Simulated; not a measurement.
# V4GaS8 (F-43m): from the cell to its phonons, part 2 of 2

Aim: the phonons of V4GaS8 (F-43m) at a cell relaxed beforehand at this level. After the zone centre comes a 2×2×2 q mesh on a 6×6×6 k mesh.

DFT PBEsol, scalar-relativistic, plane waves, PAW; PAW set soft_1.

So far. Step 2 (Linear response at the zone centre): Before it was imposed, the acoustic sum rule was missed by 1.9e-4 eV/Å². Small misses are needed for a sound result but don't prove that mesh and cutoff are converged. The lowest optical mode is real, 111 cm⁻¹.

### Step 3. Response at finite wavevector

Stability and thermal properties need the whole zone. Linear response on a 2×2×2 q mesh gives force constants as far as a supercell of that size would.

File input.yaml:

```yaml
crystal:
  lattice:
    - [0.0, 4.7537408654, 4.7537408654]
    - [4.7537408654, 0.0, 4.7537408654]
    - [4.7537408654, 4.7537408654, 0.0]
  atoms:
    - { symbol: V, position: [0.6039072338, 0.6039072338, 0.6039072338] }
    - { symbol: V, position: [0.1882782986, 0.6039072338, 0.6039072338] }
    - { symbol: V, position: [0.6039072338, 0.6039072338, 0.1882782986] }
    - { symbol: V, position: [0.6039072338, 0.1882782986, 0.6039072338] }
    - { symbol: Ga, position: [0.0, 0.0, 0.0] }
    - { symbol: S, position: [0.3694842378, 0.3694842378, 0.3694842378] }
    - { symbol: S, position: [0.8915472866, 0.3694842378, 0.3694842378] }
    - { symbol: S, position: [0.3694842378, 0.3694842378, 0.8915472866] }
    - { symbol: S, position: [0.3694842378, 0.8915472866, 0.3694842378] }
    - { symbol: S, position: [0.862428067, 0.862428067, 0.862428067] }
    - { symbol: S, position: [0.4127157989, 0.862428067, 0.862428067] }
    - { symbol: S, position: [0.862428067, 0.862428067, 0.4127157989] }
    - { symbol: S, position: [0.862428067, 0.4127157989, 0.862428067] }
kpoints:
  mp_grid: { grid: [6, 6, 6] }
hamiltonian:
  xc: pbesol
  pseudopotentials: { kind: paw, paw: { folder: soft_1 }, xc_functional: pbe }
scf:
  occupations: { method: methfessel_paxton, width: 0.2 }
output:
  eigenvalues: true
phonons:
  method: dfpt
  qmesh: [2, 2, 2]
  temperatures: { t_max: 1000, t_step: 50 }
  qpath:
    path:
      - [[0.0, 0.0, 0.0], [0.5, 0.0, 0.5], [0.5, 0.25, 0.75], [0.375, 0.375, 0.75], [0.0, 0.0, 0.0], [0.5, 0.5, 0.5], [0.625, 0.25, 0.625], [0.5, 0.25, 0.75], [0.5, 0.5, 0.5], [0.375, 0.375, 0.75]]
      - [[0.625, 0.25, 0.625], [0.5, 0.0, 0.5]]
    npoints: 10
```

Run with:

```bash
$ dft run input.yaml --threads 16 --pin off --max-ram 61440MiB --backend cuda --events-out ev --progress --plain --runs-dir out --max-vram 78GiB
```

Numbers of over 12 decimals in the logs are rounded to 6 here.

The log of the run:

```text
[...]
Crystal: 13 atoms, lattice volume = 214.851 Å³
Basis set: ecut = 420 eV, 4279 PW (Γ), exchange–correlation on 90×90×90 points (8 copies of the dense FFT grid, shifted against one another)
Bands: 70, of which v1, the nominal top of the filled ones, is band 57 counted from 1 (56 counted from 0)
Symmetry: 24 space group operations
k-points: 16 of 216 (time reversal used)
[...]
SCF iter   1: F=—  HF=-22390.821884 eV  |F-HF|=—  |Δ(HF+E_count)|=         —  Δρ=1.73e-1  dr2=1.61e2  ethr=3.10e-3  ⟨swp⟩=6.4  Hψ=4905  notcnv=0
[...]
SCF iter   6: F=—  HF=-22376.554961 eV  |F-HF|=—  |Δ(HF+E_count)|=   2.45e-2  S|Δr|=    0.00e0  Δρ=1.84e-3  dr2=1.19e-2  ethr=4.07e-5  ⟨swp⟩=2.0  Hψ=1930  notcnv=0  defer=71
[...]
SCF iter  15: F=—  HF=-22376.553291 eV  |F-HF|=—  |Δ(HF+E_count)|=  3.64e-12  S|Δr|=    0.00e0  Δρ=1.11e-7  dr2=2.03e-11  ethr=1.00e-12  ⟨swp⟩=2.0  Hψ=1121  notcnv=0  defer=71
[...]
SCF iter  17: F=-22376.553291 eV  HF=-22376.553291 eV  |F-HF|=3.64e-12  |Δ(HF+E_count)|=  4.00e-11  S|Δr|=    0.00e0  Δρ=1.88e-8  dr2=9.77e-13  ethr=1.00e-12  ⟨swp⟩=5.9  Hψ=4388  notcnv=0
SCF 1 converged in 17 iterations: F = -22376.553291 eV  dr2 = 9.77e-13
[...]
SCF converged after 17 iterations
[...]
k-point 1: bands = [... 53 lower, 8.9138, 9.1810, 9.1810, 10.0401, 10.0401, 10.0763, 11.3650, 11.3650, ... 1 higher]
  k-point 2: bands = [... 53 lower, 8.7862, 9.3507, 9.3507, 10.0554, 10.0554, 10.1077, 11.3117, 11.3202, ... 1 higher]
  k-point 15: bands = [... 53 lower, 9.1769, 9.4817, 9.5554, 9.8141, 10.1463, 10.1746, 11.1973, 11.2844, ... 1 higher]
[...]
ASR residual: 1.461e-4 → 0.000e0 eV/Å²; symmetrization residual: 8.911e-10 eV/Å²
[...]
--- Phonons (arbitrary-q DFPT): 3 irreducible q on the 2×2×2 mesh ---
  q = [0.0000, 0.0000, 0.0000] (star 1, of the zone-centre solve; hermiticity 1.21e-10, symmetrization 1.02e-12): 0.00 0.00 0.00 110.61 110.61 110.61 150.14 150.14 150.14 173.33 173.33 173.33 196.63 196.63 234.48 234.48 234.48 259.66 259.66 296.39 296.39 296.39 326.64 341.44 341.44 341.44 346.64 346.64 346.64 350.00 350.00 363.51 363.51 363.51 392.81 432.30 454.12 454.12 454.12
  q = [0.0000, 0.0000, -0.5000] (star 4, 10 solved perturbations in 812 linear systems a pass and spin channel, the states on 32 of 216 k-point pairs; hermiticity 1.52e-10, symmetrization 2.09e-12): 79.54 79.54 110.25 110.25 121.34 121.34 127.40 140.29 155.10 163.66 163.66 176.84 202.93 202.93 241.55 247.25 250.14 250.14 261.24 261.24 287.04 287.04 329.38 338.00 338.94 340.77 340.77 342.21 342.21 348.35 348.35 364.68 366.09 366.09 401.17 423.72 448.14 448.14 461.46
[...]
sum rule: each row above includes the acoustic sum rule's correction from the zone centre's row sums; it moved no ω² by more than (1.68 cm⁻¹)²
  mesh force constants: q→R imaginary residual 2.48e-17; ASR residual 1.461e-4 → 0.000e0 eV/Å²; symmetrization residual 1.421e-14 eV/Å²
  interpolated dispersion: 102 rows × 39 modes
  density of states and harmonic sums: on the 12×12×12 q-mesh, interpolated from the force constants of a 2×2×2 supercell (no non-analytic term)
  largest difference from the sums on the solved wave vectors: F 9.18e-2 eV, S 1.24e-4 and C_V 3.22e-5 eV/K
  zero-point energy: 0.643993 eV/cell   skipped modes (ω ≤ 0): 3   left out of the sums: 4.45e-5 of the cell's modes: C_V's classical limit lies that fraction below 3 k_B per atom; for a crystal, a wire or a layer, F and S can be off by more, and a phonons.interpolated_qmesh denser along its periods is the remedy for the sampling
```

It took 9.6 s on 1 × NVIDIA GB200 with 16 threads of Arm Neoverse V2, shared host; peak memory 3 GiB; 35 s of CPU time.

Numbers from this step:

| Item | Value |
| --- | --- |
| sum-rule residual before enforcement | 1.46e-4 eV/Å² |
| lowest frequency on the path | 0 cm⁻¹ |
| highest frequency on the path or at a solved wavevector | 461.5 cm⁻¹ |
| mean frequency | 266.4 cm⁻¹ |
| Debye temperature (second moment) | 536 K |
| logarithmic mean frequency | 238.7 cm⁻¹ |
| lowest mode on the q mesh (acoustic modes at Γ apart) | 79.54 cm⁻¹ |
| zero-point energy per atom | 49.54 meV |
| heat capacity at 300 K | 21.47 J/(mol atoms K) |
| vibrational entropy at 300 K | 23.43 J/(mol atoms K) |
| edges of the widest gap between branches, on path and mesh | 296.4, 324.5 cm⁻¹ |

Frequencies (cm⁻¹) solved at each irreducible wavevector; negative means imaginary. Frequencies by wavevector, by row:

```
q in reciprocal lattice units  star  mode 1  mode 2  mode 3  mode 4  mode 37  mode 38  mode 39
                        0 0 0     1       0       0       0   110.6    454.1    454.1    454.1
                     0 0 -0.5     4    79.5    79.5   110.2   110.2    448.1    448.1    461.5
                  0 -0.5 -0.5     3    92.3    92.3   107.7   107.7    451.8    451.8    452.9
```

Interpolated from a 2×2×2 q mesh. Phonon branches along the path, in cm⁻¹:

```csv
point,branch 1,branch 2,branch 3,branch 4,branch 36,branch 37,branch 38,branch 39
Γ,0,0,0,111,432,454,454,454
X,92,92,108,108,421,452,452,453
W,96,106,108,116,420,448,452,456
K,98,99,102,115,421,450,450,457
Γ,0,0,0,111,432,454,454,454
L,80,80,110,110,424,448,448,462
U,98,99,102,115,421,450,450,457
W,96,106,108,116,420,448,452,456
L,80,80,110,110,424,448,448,462
K,98,99,102,115,421,450,450,457
jump to U,98,99,102,115,421,450,450,457
X,92,92,108,108,421,452,452,453
```

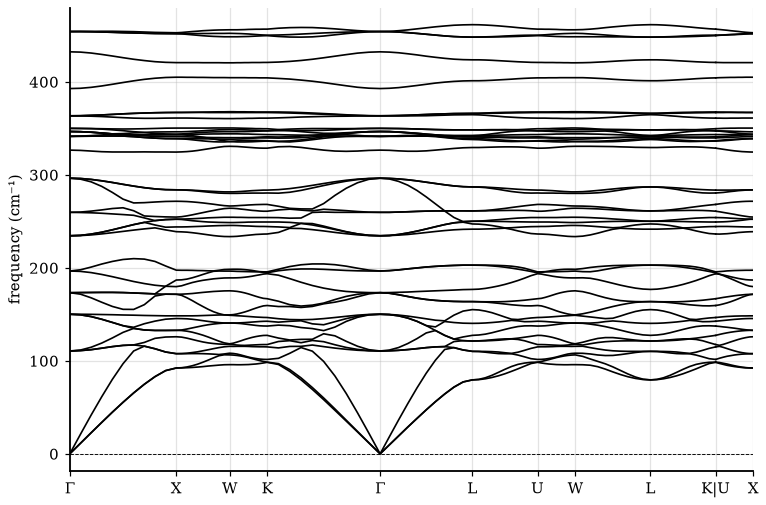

Phonon branches along the path.

The phonon density of states has structure finer than the step of the table below, so its rows give means over 25 cm⁻¹, whole bins alone (the curve runs from 2.5 to 462 cm⁻¹). Peaks (cm⁻¹: height): 112.5: 0.199, 142.5: 0.192, 242.5: 0.248, 262.5: 0.219, 342.5: 0.676, 367.5: 0.369, 452.5: 0.238.

Tetrahedra on a 12×12×12 mesh, mean over bins of 5 cm-1. Interpolated from a 2×2×2 q mesh. Phonon density of states against wavenumber; means over each step:

```csv
wavenumber (cm⁻¹),phonon density of states (1/cm⁻¹/cell)
25,0.00313
50,0.0132
75,0.0397
100,0.0697
125,0.147
150,0.124
175,0.0802
200,0.0825
225,0.0103
250,0.179
275,0.102
300,0.0286
325,0.0775
350,0.306
375,0.0969
400,0.04
425,0.04
450,0.119
```

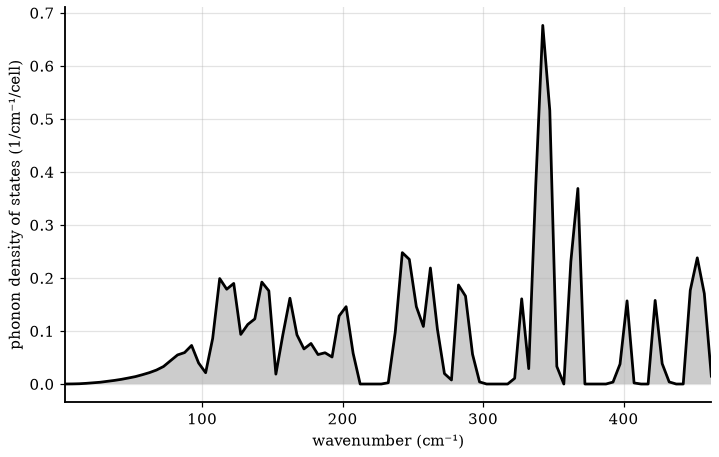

Phonon density of states, plotted against wavenumber.

The partial phonon density of states has structure finer than the step of the table below, so its rows give means over 25 cm⁻¹, whole bins alone (the curve runs from -10 to 485 cm⁻¹). Peaks (cm⁻¹: height): Ga 120.8: 0.0365, 142.6: 0.0350, 164.4: 0.0250, 201.8: 0.0115, 341.9: 0.0110, 366.8: 0.0341, 401.1: 0.0104; S 145.7: 0.0761, 245.4: 0.199, 285.9: 0.147, 341.9: 0.302, 363.7: 0.196, 401.1: 0.0798, 450.9: 0.151; V 117.7: 0.0821, 201.8: 0.0609, 341.9: 0.235, 450.9: 0.0788.

Phonopy on the run's constants, 11x11x11 mesh, Gaussian sigma 3.5 cm-1. Interpolated from a 2×2×2 q mesh. The partial phonon density of states by wavenumber; means over each step; values in 1/cm⁻¹/cell:

| wavenumber (cm⁻¹) | Ga | S | V |
| --- | --- | --- | --- |
| 25 | 4.6e-4 | 0.00169 | 0.00137 |
| 50 | 0.00172 | 0.00636 | 0.00537 |
| 75 | 0.00438 | 0.0181 | 0.0166 |
| 100 | 0.00870 | 0.0300 | 0.0324 |
| 125 | 0.0321 | 0.0546 | 0.0605 |
| 150 | 0.0218 | 0.0539 | 0.0466 |
| 175 | 0.0162 | 0.0345 | 0.0295 |
| 200 | 0.00741 | 0.0339 | 0.0400 |
| 225 | 1.6e-4 | 0.0145 | 0.00252 |
| 250 | 0.00142 | 0.159 | 0.0134 |
| 275 | 0.00111 | 0.0905 | 0.00789 |
| 300 | 7.6e-4 | 0.0274 | 0.00308 |
| 325 | 0.00172 | 0.0525 | 0.0396 |
| 350 | 0.00696 | 0.176 | 0.119 |
| 375 | 0.0105 | 0.0624 | 0.0113 |
| 400 | 0.00438 | 0.0348 | 5.9e-4 |
| 425 | 9.9e-5 | 0.0299 | 0.00992 |
| 450 | 1.1e-5 | 0.0756 | 0.0389 |

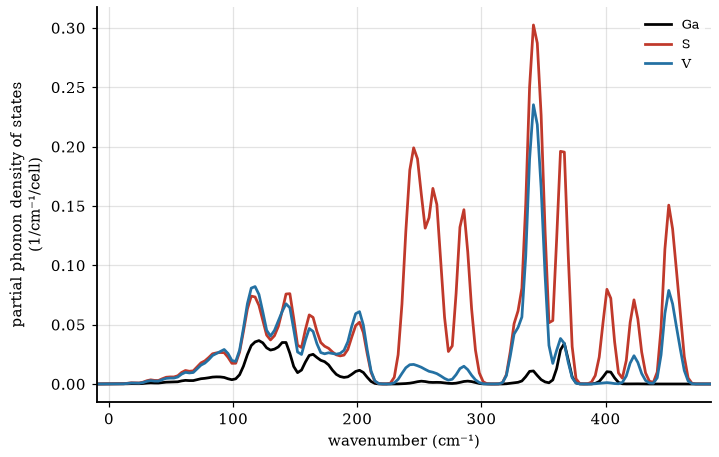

Partial phonon density of states, plotted against wavenumber.

Harmonic thermodynamic functions per atom, from the density of states. Interpolated from a 2×2×2 q mesh. Thermodynamic functions, by row:

```
T (K)  F_vib (meV/atom)  S (J/mol-atom/K)  C_V (J/mol-atom/K)
    0             49.54                 0                   0
   50             49.36             1.286               3.214
  100             47.67             5.534               9.768
  200             36.78             15.33               18.21
  300             16.53             23.43               21.47
  400            -11.19             29.82               22.87
  500            -44.87             35.01               23.58
  600            -83.47             39.35               23.98
  700            -126.2             43.06               24.23
  800            -172.6             46.31               24.39
  900            -222.1             49.19               24.51
 1000            -274.4             51.78               24.59
```

Harmonic mean-square displacement, third of the trace. Interpolated from a 2×2×2 q mesh. Mean square displacements, by row:

| T (K) | V1 U_eq (Å²) | V2 U_eq (Å²) | V3 U_eq (Å²) | V4 U_eq (Å²) | Ga5 U_eq (Å²) | S6 U_eq (Å²) | S7 U_eq (Å²) | S8 U_eq (Å²) | S9 U_eq (Å²) | S10 U_eq (Å²) | S11 U_eq (Å²) | S12 U_eq (Å²) | S13 U_eq (Å²) |
| --- | --- | --- | --- | --- | --- | --- | --- | --- | --- | --- | --- | --- | --- |
| 0 | 0.00178 | 0.00178 | 0.00178 | 0.00178 | 0.00163 | 0.00235 | 0.00235 | 0.00235 | 0.00235 | 0.00223 | 0.00223 | 0.00223 | 0.00223 |
| 100 | 0.00259 | 0.00259 | 0.00259 | 0.00259 | 0.00246 | 0.00318 | 0.00318 | 0.00318 | 0.00318 | 0.00287 | 0.00287 | 0.00287 | 0.00287 |
| 300 | 0.00606 | 0.00606 | 0.00606 | 0.00606 | 0.00601 | 0.00694 | 0.00694 | 0.00694 | 0.00694 | 0.00595 | 0.00595 | 0.00595 | 0.00595 |
| 600 | 0.01173 | 0.01173 | 0.01173 | 0.01173 | 0.01174 | 0.01328 | 0.01328 | 0.01328 | 0.01328 | 0.01129 | 0.01129 | 0.01129 | 0.01129 |

Symmetry leaves 3 wavevectors to solve. The lowest mode among them, the acoustic zeros apart, lies at q = (0, 0, -0.5) and is real, 79.5 cm⁻¹.

### Step 4. Isotope substitution, element Ga, natural mass 69.723 amu

An isotope changes the mass and not the force constants, so no new electronic calculation is needed; the shifts show which modes move this element.

The same force constants with the mass of Ga changed from 69.723 to 70.925 u (phonopy, no LO-TO term). Both lists are sorted by frequency; levels can cross, so a row need not hold one and the same mode. Modes under 3 cm⁻¹ are left out. Isotope shifts, by row, the first 40 of 60 rows:

| q | rank | natural mass (cm⁻¹) | changed mass (cm⁻¹) |
| --- | --- | --- | --- |
| 0 0 0 | 4 | 110.6 | 110.3 |
| 0 0 0 | 5 | 110.6 | 110.3 |
| 0 0 0 | 6 | 110.6 | 110.3 |
| 0 0 0 | 7 | 150.1 | 150.1 |
| 0 0 0 | 8 | 150.1 | 150.1 |
| 0 0 0 | 9 | 150.1 | 150.1 |
| 0 0 0 | 10 | 173.3 | 172.9 |
| 0 0 0 | 11 | 173.3 | 172.9 |
| 0 0 0 | 12 | 173.3 | 172.9 |
| 0 0 0 | 13 | 196.6 | 196.6 |
| 0 0 0 | 14 | 196.6 | 196.6 |
| 0 0 0 | 15 | 234.5 | 234.5 |
| 0 0 0 | 16 | 234.5 | 234.5 |
| 0 0 0 | 17 | 234.5 | 234.5 |
| 0 0 0 | 18 | 259.7 | 259.7 |
| 0 0 0 | 19 | 259.7 | 259.7 |
| 0 0 0 | 20 | 296.4 | 296.2 |
| 0 0 0 | 21 | 296.4 | 296.2 |
| 0 0 0 | 22 | 296.4 | 296.2 |
| 0 0 0 | 23 | 326.6 | 326.6 |
| 0 0 0 | 24 | 341.4 | 341.4 |
| 0 0 0 | 25 | 341.4 | 341.4 |
| 0 0 0 | 26 | 341.4 | 341.4 |
| 0 0 0 | 27 | 346.6 | 346.6 |
| 0 0 0 | 28 | 346.6 | 346.6 |
| 0 0 0 | 29 | 346.6 | 346.6 |
| 0 0 0 | 30 | 350 | 350 |
| 0 0 0 | 31 | 350 | 350 |
| 0 0 0 | 32 | 363.5 | 362.9 |
| 0 0 0 | 33 | 363.5 | 362.9 |
| 0 0 0 | 34 | 363.5 | 362.9 |
| 0 0 0 | 35 | 392.8 | 392.8 |
| 0 0 0 | 36 | 432.3 | 432.3 |
| 0 0 0 | 37 | 454.1 | 454.1 |
| 0 0 0 | 38 | 454.1 | 454.1 |
| 0 0 0 | 39 | 454.1 | 454.1 |
| 0 0 -0.5 | 1 | 79.54 | 79.48 |
| 0 0 -0.5 | 2 | 79.54 | 79.48 |
| 0 0 -0.5 | 3 | 110.2 | 110.1 |
| 0 0 -0.5 | 4 | 110.2 | 110.1 |

A mode of this element alone would shift by -0.85 %. The highest zone-centre frequency without the field goes from 454.1 to 454.1 cm⁻¹ (+0.0 %). The product of the frequency ratios over all optical modes at Γ is 0.978; the product rule, (m/m′)^(3k/2) (M′/M)^(3/2) with k = 1 such atoms and M the mass of the cell, gives 0.978.

### Step 5. Another isotope, element S, natural mass 32.06 amu

The same for S, from 32.06 to 33.97 u.

The same force constants with the mass of S changed from 32.060 to 33.968 u (phonopy, no LO-TO term). Both lists are sorted by frequency; levels can cross, so a row need not hold one and the same mode. Modes under 3 cm⁻¹ are left out. Isotope shifts, by row, the first 40 of 60 rows:

```csv
q,rank,natural mass (cm⁻¹),changed mass (cm⁻¹)
0 0 0,4,110.6,109.5
0 0 0,5,110.6,109.5
0 0 0,6,110.6,109.5
0 0 0,7,150.1,147.7
0 0 0,8,150.1,147.7
0 0 0,9,150.1,147.7
0 0 0,10,173.3,171.6
0 0 0,11,173.3,171.6
0 0 0,12,173.3,171.6
0 0 0,13,196.6,194.4
0 0 0,14,196.6,194.4
0 0 0,15,234.5,227.8
0 0 0,16,234.5,227.8
0 0 0,17,234.5,227.8
0 0 0,18,259.7,252.5
0 0 0,19,259.7,252.5
0 0 0,20,296.4,289.3
0 0 0,21,296.4,289.3
0 0 0,22,296.4,289.3
0 0 0,23,326.6,323.8
0 0 0,24,341.4,335.9
0 0 0,25,341.4,335.9
0 0 0,26,341.4,335.9
0 0 0,27,346.6,342.3
0 0 0,28,346.6,342.3
0 0 0,29,346.6,342.3
0 0 0,30,350,343.7
0 0 0,31,350,343.7
0 0 0,32,363.5,355.3
0 0 0,33,363.5,355.3
0 0 0,34,363.5,355.3
0 0 0,35,392.8,382.2
0 0 0,36,432.3,423
0 0 0,37,454.1,446
0 0 0,38,454.1,446
0 0 0,39,454.1,446
0 0 -0.5,1,79.54,78.37
0 0 -0.5,2,79.54,78.37
0 0 -0.5,3,110.2,109
0 0 -0.5,4,110.2,109
```

A mode of this element alone would shift by -2.85 %. The highest zone-centre frequency without the field goes from 454.1 to 446.0 cm⁻¹ (-1.8 %). The product of the frequency ratios over all optical modes at Γ is 0.521; the product rule, (m/m′)^(3k/2) (M′/M)^(3/2) with k = 8 such atoms and M the mass of the cell, gives 0.521.

### Step 6. Summary of results

```yaml
space_group_within_0p01_a: F-43m
volume_per_atom: 16.5 Å³
electronic_character: no gap on this mesh
highest_optical_mode_at_the_zone_centre_no_lo_to_term: 454 cm⁻¹
lowest_optical_zone_centre_mode: 111 cm⁻¹
lowest_mode_on_the_q_mesh_acoustic_modes_at_gamma_apart: 79.5 cm⁻¹
highest_frequency_on_the_path_or_at_a_solved_wavevector: 462 cm⁻¹
zero_point_energy_per_atom: 49.5 meV
heat_capacity_at_300_k: 21.5 J/(mol atoms K)
vibrational_entropy_at_300_k: 23.4 J/(mol atoms K)
debye_temperature_second_moment: 536 K
imaginary_modes_on_the_2x2x2_q_mesh: none
```

What this shows: The structure is a minimum as far as tested: no mode is imaginary at the 3 irreducible wavevectors of the 2×2×2 mesh, and the softest away from the acoustic zeros lies at 80 cm⁻¹. The optical modes at Γ span 111 to 454 cm⁻¹. On the path and the mesh, the widest gap between branches runs from 296 to 324 cm⁻¹. Some magnetic starts kept moments in single points, but the one carried on lost them, and the others were not relaxed, so the runs shown are non-magnetic; if the real compound is magnetic, its cell and modes can differ much. With no gap, or one that is small against the smearing, the frequencies hang on the k mesh and the smearing, most of all near Kohn anomalies. The phonon runs are without spin polarisation, although the cell has an odd electron count. The PAW files were made for PBE and serve the other functionals too. These are harmonic frequencies at zero temperature: anharmonic shifts, linewidths and thermal expansion are left out.

[Logs are printed without paths, hosts, clocks, repeated set-up lines and the standing remarks that a program may print on its own settings, such as how far it seeks lower states.]

[Hosts, paths, dates, database ids (printed as entryN), source tags and the programs' standing remarks are cut or masked in the printed files.]
